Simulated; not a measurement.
## Geometry relaxation, with input and output: BN

System: BN (P6₃/mmc, 4 atoms in the cell).
Method: DFT, PBE, plane-wave PAW, default files, scalar-relativistic, no spin polarisation.

The structure derives from an entry of the Crystallography Open Database. It belongs to a series of runs on one base structure; here: ions relaxed at fixed cell. Figures and captions count atoms from 1; the log counts them from 0 in places.

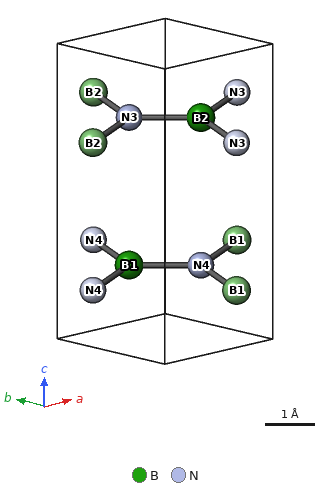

Figure 1. The input geometry (ball-and-stick view of the cell of the calculation, seen at an oblique angle; neighbours outside the cell are drawn fainter; atoms are numbered from 1 in the order of the input). Near neighbours in the crystal (not all of them lie inside the picture): B has 3 N at 1.47 Å; N has 3 B at 1.47 Å.

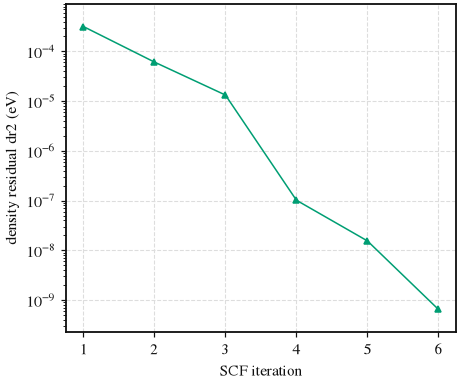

Figure 2. Convergence of the self-consistent field: density residual dr2 against the SCF iteration. The residual falls at every step.

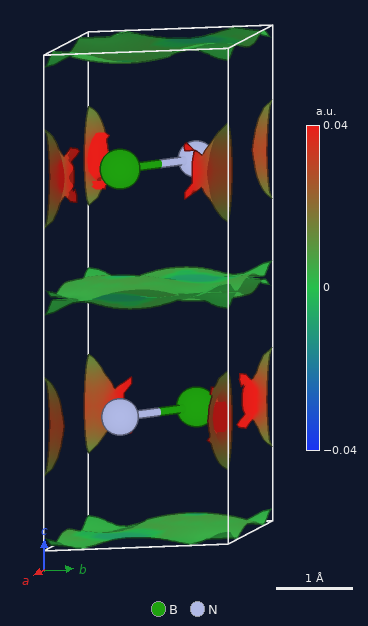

Figure 3. Non-covalent interaction (NCI) plot: the surface where the reduced density gradient is 0.6, for densities under 0.05 a.u., coloured by sign(λ₂)ρ; seen slightly off an axis. The outline is the cell set on symmetry axes. Sheets between layers or molecules: weak, van der Waals-like contact (green) (×2) The fields are those of the smooth PAW valence density.

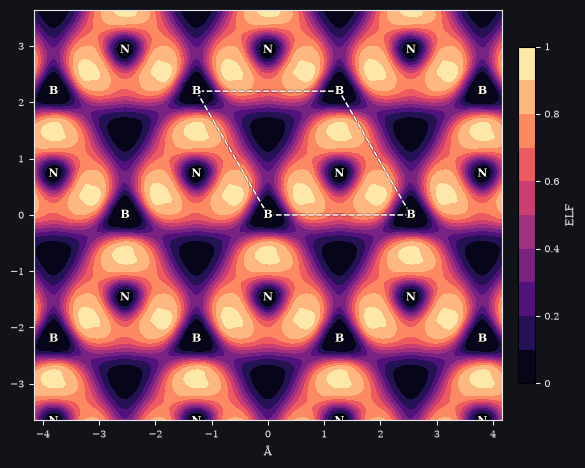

Figure 4. ELF on the (001) plane of the conventional cell. The section cuts through B and N sites.

These pictures come from the run below.

Input file:
```yaml
crystal:
  lattice:
    - [2.54, 0.0, 0.0]
    - [-1.27, 2.1997045256, 0.0]
    - [0.0, 0.0, 6.598]
  atoms:
    - { symbol: B, position: [0.3333333333, 0.6666666667, 0.25] }
    - { symbol: B, position: [0.6666666667, 0.3333333333, 0.75] }
    - { symbol: "N", position: [0.3333333333, 0.6666666667, 0.75] }
    - { symbol: "N", position: [0.6666666667, 0.3333333333, 0.25] }
kpoints:
  mp_grid: { grid: [15, 15, 5] }
scf:
  occupations: { method: fermi_dirac, width: 0.01 }
hamiltonian:
  xc: pbe
  pseudopotentials: { kind: paw }
output:
  forces: true
  stress: true
  populations: true
  efg:
    quadrupole_moments_barn: { B: 0.04059, "N": 0.02044 }
    contact_densities: true
  write_density: true
  write_potential: true
  elf: true
  volumetric_format: npy
relax:
  f_tol: 0.02
  max_steps: 60
```

Command:
```bash
dft run input.yaml --threads 1 --pin off --max-ram 3072MiB --backend cpu --events-out ev --progress --plain --runs-dir out
```

What the program printed:
```
Warning: output.stress: scf.convergence.dr2_threshold = 1e-7 eV (the SCF's general default) is looser than the 4e-10 eV advised for a printed stress (1e-10 eV for each atom of the cell: 4). What an SCF threshold leaves in a stress goes as its square root, and in the free energy as the threshold itself, and one threshold admits the most on a small cell: of the crystals measured, under no hybrid functional and no lock of the moments, on runs that ended without the residual-converged pass, on stresses that held no estimate of that error, the worst erred by over 100 MPa in a component at 1e-7 eV an atom and by under 5 at 1e-10. Every solve of this run answers to scf.convergence.dr2_threshold, and the tensor of one is reported: a single SCF on the reported geometry and on this run's grids (its basis.xc_grid and basis.ecutrho_ratio typed), with scf.convergence.dr2_threshold at 4e-10 eV or tighter, prints it and tightens no other solve. Else set scf.convergence.dr2_threshold to 4e-10 eV or tighter. The threshold is an SCF's pass mark: one that does not reach it within its budget of iterations ends unconverged, or closes short of it on a stop that the run arms, and scf.convergence.dr2_threshold's page says what that costs each kind of run
Engine: dft, aarch64-unknown-linux-gnu
Pseudopotentials: kind: paw
Pseudopotential: B, paw, valence charge 3, recommended cutoff 420 eV (normal), B.paw
Pseudopotential: N, paw, valence charge 5, recommended cutoff 420 eV (normal), N.paw
Functional definition: PBE
  parameter kappa = 0.804
  parameter beta = 0.06672455060314922
  exchange = pbe_x(kappa = kappa, mu = beta*pi^2/3)
  correlation = pbe_c(beta = beta)
Crystal: 4 atoms, lattice volume = 36.865 Å³
Basis set: ecut = 420 eV, 737 PW (Γ), exchange–correlation on 36×36×90 points (8 copies of the dense FFT grid, shifted against one another)
Bands: 12, of which v1, the nominal top of the filled ones, is band 8 counted from 1 (7 counted from 0)
Symmetry: 24 space group operations
Space group: P63/mmc (ITA 194), of the structure as read, at distance tolerance 3.3e-5 Å
k-points: 81 of 1125
Non-local potential: B, projectors of the file, l = 0: 2, l = 1: 2, l = 2: 1
Non-local potential: N, projectors of the file, l = 0: 2, l = 1: 2, l = 2: 1
PAW form: soft (Blöchl's): semilocal exchange-correlation on the pseudo side does not see the compensation charge
PAW one-centre angular grid: B, 110 points (default); XC on 64 Gauss nodes
PAW one-centre angular grid: N, 110 points (default); XC on 64 Gauss nodes
Initial density: superposition of atomic densities (neutral atoms: chi_scale 0, normalization atom), corrected by the library's trained network
Initial wavefunctions: pseudopotential atomic-orbital guess
Functional: x = pbe(κ = 0.804, μ = 0.2195149727645171), c = pbe(β = 0.06672455060314922)
SCF iter   1: F=—  HF=-1084.776001 eV  |F-HF|=—  |Δ(HF+E_count)|=         —  Δρ=1.69e-3  dr2=3.17e-4  ethr=1.77e-3  ⟨swp⟩=6.2  Hψ=6085  notcnv=0
preconditioner: auto → none  [insulator: Δε(μ)=4.196 eV  Ē_g=15.508 eV  σ=0.010 eV  W_gap=1.00  n_scr=4 (ndim 8)  ℏωp=24.5 eV  f_vac=0.020  D(μ)=0.00/eV (n_scr^D=0)  ε∞_Penn≈3.5]
SCF iter   2: F=—  HF=-1084.776957 eV  |F-HF|=—  |Δ(HF+E_count)|=   9.56e-4  Δρ=8.00e-4  dr2=6.12e-5  ethr=1.98e-6  ⟨swp⟩=2.1  Hψ=2549  notcnv=0
SCF iter   3: F=—  HF=-1084.777212 eV  |F-HF|=—  |Δ(HF+E_count)|=   2.55e-4  Δρ=3.91e-4  dr2=1.33e-5  ethr=3.83e-7  ⟨swp⟩=2.0  Hψ=1708  notcnv=0
SCF iter   4: F=—  HF=-1084.777298 eV  |F-HF|=—  |Δ(HF+E_count)|=   8.52e-5  Δρ=2.41e-5  dr2=1.02e-7  ethr=8.31e-8  ⟨swp⟩=2.0  Hψ=1873  notcnv=0
iter 5 did not close the SCF: its close was put off for the readings that it lacked (scf_convergence_deferred on its scf_iter line)
SCF iter   5: F=-1084.777298 eV  HF=-1084.777298 eV  |F-HF|=5.47e-9  |Δ(HF+E_count)|=   2.55e-7  Δρ=7.31e-6  dr2=1.55e-8  ethr=6.39e-10  ⟨swp⟩=2.0  Hψ=1614  notcnv=0
SCF iter   6: F=-1084.777298 eV  HF=-1084.777298 eV  |F-HF|=1.86e-10  |Δ(HF+E_count)|=   2.03e-9  Δρ=1.53e-6  dr2=6.50e-10  ethr=9.70e-11  ⟨swp⟩=5.2  Hψ=5325  notcnv=0
SCF 1 converged in 6 iterations: F = -1084.777298 eV  dr2 = 6.50e-10
  greatest PAW one-centre occupation: 0.792 electrons in one spin orbital (limit 2), on the N atom at site 3 (counted from 0), in its partial waves of l = 0
relax step   1: F+E_penalty+E_count = -1084.77729789 eV  Δ(F+E_penalty+E_count) = +0.000e0 eV  max|allowed force component| = 1.187e-15 eV/Å  Δτ_max = 0.0000 Å  (6 SCF iters, accepted)
NSCF: frozen V_eff on 81 k-points
the band table was solved once a step of the walk had ended and its energy, with any forces and stress, was formed, with the checks that follow a solve (6207 applications of the Hamiltonian). They found nothing against the state; the energy, forces and stress were not computed again (output.eigenvalues in the input reference)
SCF converged after 6 iterations
Free energy (F): -1084.777298 eV
Harris-Foulkes:  -1084.777298 eV  (|F-HF|=1.86e-10)
Internal energy: -1084.777298 eV  (E = F + TS)
E sigma→0 (E₀):  -1084.777298 eV
Fermi energy:    6.707440 eV
--- Per-component energies (eV) ---
  E_band       = -39.227367
  E_kinetic    = 362.697108
  E_local      = -678.251059  (includes V_loc(G=0)·N_el)
  E_nonlocal   = 114.772023
  E_hartree    = 217.107376
  E_xc         = -183.419585
  E_vxc        = -227.511959  (∫ρ·V_xc dr)
  E_paw        = -413.149763  (= ΣΔE_a)
  E_vpaw       = -45.148015  (= ΣTr[D̂ρ^β])
  E_aug_tail   = 0.000209  (compensation charges beyond the density's cutoff)
  E_ewald      = -504.533606
  E_smearing   = -0.000000  (= −TS)
  E_closure    = -0.000000  (closes the sum)
  Σ components = -1084.777298   (vs F -1084.777298, Δ=0.00e0)
--- Forces (eV/Å), atoms counted from 1 ---
  atom   1  B      0.00000000    -0.00000000     0.00000000
  atom   2  B      0.00000000     0.00000000     0.00000000
  atom   3  N      0.00000000    -0.00000000     0.00000000
  atom   4  N      0.00000000     0.00000000     0.00000000
  max |Σ_I F_I| component: 2.22e-16 eV/Å
--- Stress (GPa, compression-positive) ---
      -11.153433      -0.000000       0.000000
        0.000000     -11.153433       0.000000
        0.000000       0.000000       3.034907
  P = ⅓ Tr σ = -6.4240 GPa (-64.240 kbar)
--- PAW observables at the nuclei: V_zz in 10²¹ V/m², potentials from the cell's mean, atoms counted from 1 ---
  atom   1  B  V_zz =    +2.742497   η = 0.0000   by run symmetry: allowed   C_q = +2.6917 MHz
            electrostatic potential = -321.742359 V   contact ρ = 486.720355 e/Å³
  atom   2  B  V_zz =    +2.742497   η = 0.0000   by run symmetry: allowed   C_q = +2.6917 MHz
            electrostatic potential = -321.742359 V   contact ρ = 486.720355 e/Å³
  atom   3  N  V_zz =    -0.776514   η = 0.0000   by run symmetry: allowed   C_q = -0.3838 MHz
            electrostatic potential = -511.763732 V   contact ρ = 1411.244285 e/Å³
  atom   4  N  V_zz =    -0.776514   η = 0.0000   by run symmetry: allowed   C_q = -0.3838 MHz
            electrostatic potential = -511.763732 V   contact ρ = 1411.244285 e/Å³
--- Band table (eV; the first three rows and the last of 81) ---
  k-point 0: bands = ["-12.9919", "-12.6787", "-1.4738", "0.7461", "3.1831", "3.1831", "3.2259", "3.2259", "9.8503", "14.7817", "15.7759", "15.7759"]
  k-point 1: bands = ["-12.9637", "-12.7105", "-1.2996", "0.4773", "3.1880", "3.1880", "3.2218", "3.2218", "10.3100", "14.1856", "15.7886", "15.7886"]
  k-point 2: bands = ["-12.8884", "-12.7918", "-0.8173", "-0.1497", "3.1980", "3.1980", "3.2112", "3.2112", "11.4743", "12.9128", "15.8215", "15.8215"]
  k-point 80: bands = ["-9.3288", "-9.3288", "-3.1183", "-3.0634", "-2.5371", "-2.5371", "4.5511", "4.5511", "9.1173", "9.1173", "16.0210", "16.9200"]
--- Relaxed structure (1 steps of the walk, 1 accepted, 0 SCFs on fresh bases) ---
  F+E_penalty+E_count = -1084.77729789 eV   max|allowed force component| = 1.187e-15 eV/Å
  atoms:
    - { symbol: B, position: [0.3333333333333333, 0.6666666666666666, 0.24999999999999997] }
    - { symbol: B, position: [0.6666666666666666, 0.3333333333333333, 0.75] }
    - { symbol: N, position: [0.3333333333333333, 0.6666666666666666, 0.75] }
    - { symbol: N, position: [0.6666666666666666, 0.3333333333333333, 0.24999999999999997] }
--- Löwdin populations: 4 sites ---
  site symbol       q [e]
     0      B      2.6032
     1      B      2.6032
     2      N      5.3405
     3      N      5.3405
  spilling = 0.007047 (of n_electrons = 16.000000)
```

File populations.tsv:
```
# site	symbol	l	j	q
# orbitals = lowdin
# n_electrons = 16.000000
# spilling = 0.007047
0	B	0_2S	-	0.639201
0	B	1_2P	-	1.963963
1	B	0_2S	-	0.639201
1	B	1_2P	-	1.963963
2	N	0_2S	-	1.164763
2	N	1_2P	-	4.175697
3	N	0_2S	-	1.164763
3	N	1_2P	-	4.175697
```

File rho_z.tsv:
```
# z_ang	rho[e/angstrom^3]
# format = dft-planar-average/11
# lattice	2.540000000	0.000000000	0.000000000
# lattice	-1.270000000	2.199704526	0.000000000
# lattice	0.000000000	0.000000000	6.598000000
# sites	4
# site	5	0.000000000	1.466469684	1.649500000
# site	5	1.270000000	0.733234842	4.948500000
# site	7	0.000000000	1.466469684	4.948500000
# site	7	1.270000000	0.733234842	1.649500000
0.000000	3.099389e-2
0.146622	3.476868e-2
0.293244	4.721950e-2
0.439867	7.163093e-2
0.586489	1.138451e-1
0.733111	1.827020e-1
0.879733	2.915146e-1
1.026356	4.555349e-1
1.172978	6.813355e-1
1.319600	9.341525e-1
1.466222	1.135565e0
1.612844	1.227858e0
1.759467	1.196916e0
1.906089	1.046115e0
2.052711	8.088675e-1
2.199333	5.614663e-1
2.345956	3.657400e-1
2.492578	2.311519e-1
2.639200	1.442122e-1
2.785822	9.005181e-2
2.932444	5.762414e-2
3.079067	3.975987e-2
3.225689	3.191786e-2
3.372311	3.191786e-2
3.518933	3.975987e-2
3.665556	5.762414e-2
3.812178	9.005181e-2
3.958800	1.442122e-1
4.105422	2.311519e-1
4.252044	3.657400e-1
4.398667	5.614663e-1
4.545289	8.088675e-1
4.691911	1.046115e0
4.838533	1.196916e0
4.985156	1.227858e0
5.131778	1.135565e0
5.278400	9.341525e-1
5.425022	6.813355e-1
5.571644	4.555349e-1
5.718267	2.915146e-1
5.864889	1.827020e-1
6.011511	1.138451e-1
6.158133	7.163093e-2
6.304756	4.721950e-2
6.451378	3.476868e-2
```

File v_z.tsv:
```
# z_ang	v_es[eV]	v_tot[eV]
# format = dft-planar-average/11
# xc	pbe
# density_cutoff_ev	1680
# datasets	B=:simpson_from_first_knot:soft	N=:simpson_from_first_knot:soft
# lattice	2.540000000	0.000000000	0.000000000
# lattice	-1.270000000	2.199704526	0.000000000
# lattice	0.000000000	0.000000000	6.598000000
# sites	4
# site	5	0.000000000	1.466469684	1.649500000
# site	5	1.270000000	0.733234842	4.948500000
# site	7	0.000000000	1.466469684	4.948500000
# site	7	1.270000000	0.733234842	1.649500000
0.000000	9.970778e0	5.027380e0
0.146622	9.903194e0	5.375985e0
0.293244	9.709849e0	4.445848e0
0.439867	9.316630e0	2.969032e0
0.586489	8.649134e0	1.157801e0
0.733111	7.528247e0	-1.271937e0
0.879733	5.768888e0	-4.506320e0
1.026356	2.214197e0	-9.599329e0
1.172978	-3.597344e0	-1.687854e1
1.319600	-1.017649e1	-2.468890e1
1.466222	-1.549742e1	-3.094834e1
1.612844	-1.803315e1	-3.384908e1
1.759467	-1.717236e1	-3.288826e1
1.906089	-1.311016e1	-2.813418e1
2.052711	-6.920013e0	-2.086212e1
2.199333	-4.719367e-1	-1.302257e1
2.345956	4.297885e0	-6.768745e0
2.492578	6.777627e0	-2.715070e0
2.639200	8.145631e0	-1.379862e-2
2.785822	9.031283e0	2.175827e0
2.932444	9.539552e0	3.671509e0
3.079067	9.826851e0	5.131052e0
3.225689	9.952312e0	5.188214e0
3.372311	9.952312e0	5.188214e0
3.518933	9.826851e0	5.131052e0
3.665556	9.539552e0	3.671509e0
3.812178	9.031283e0	2.175827e0
3.958800	8.145631e0	-1.379862e-2
4.105422	6.777627e0	-2.715070e0
4.252044	4.297885e0	-6.768745e0
4.398667	-4.719367e-1	-1.302257e1
4.545289	-6.920013e0	-2.086212e1
4.691911	-1.311016e1	-2.813418e1
4.838533	-1.717236e1	-3.288826e1
4.985156	-1.803315e1	-3.384908e1
5.131778	-1.549742e1	-3.094834e1
5.278400	-1.017649e1	-2.468890e1
5.425022	-3.597344e0	-1.687854e1
5.571644	2.214197e0	-9.599329e0
5.718267	5.768888e0	-4.506320e0
5.864889	7.528247e0	-1.271937e0
6.011511	8.649134e0	1.157801e0
6.158133	9.316630e0	2.969032e0
6.304756	9.709849e0	4.445848e0
6.451378	9.903194e0	5.375985e0
```

Summary:

- outcome: converged
- space group (tolerance 0.01 Å): P6₃/mmc (194)
- electrons treated: 16
- free energy: −1084.7773 eV
- Fermi energy: 6.707 eV
- gap on the k-point mesh: 4.20 eV
- pressure: −6.42 GPa
- final volume: 36.86 Å³
- field gradient V_zz (10²¹ V/m²): B 2.74, B 2.74, N −0.78, N −0.78
- largest force (length of the vector): under 0.001 eV/Å
- hardware: 1 thread of Arm Neoverse V2, 24 GiB of memory available, shared host
- wall time: 3.2 s
- peak memory: 0.34 GiB

Notes:

The input already met the tolerances, so nothing moved. Warnings of the run: the SCF threshold is looser than advised for the printed stress.

Remarks:

Warnings of the run: the SCF threshold is looser than advised for the printed stress.
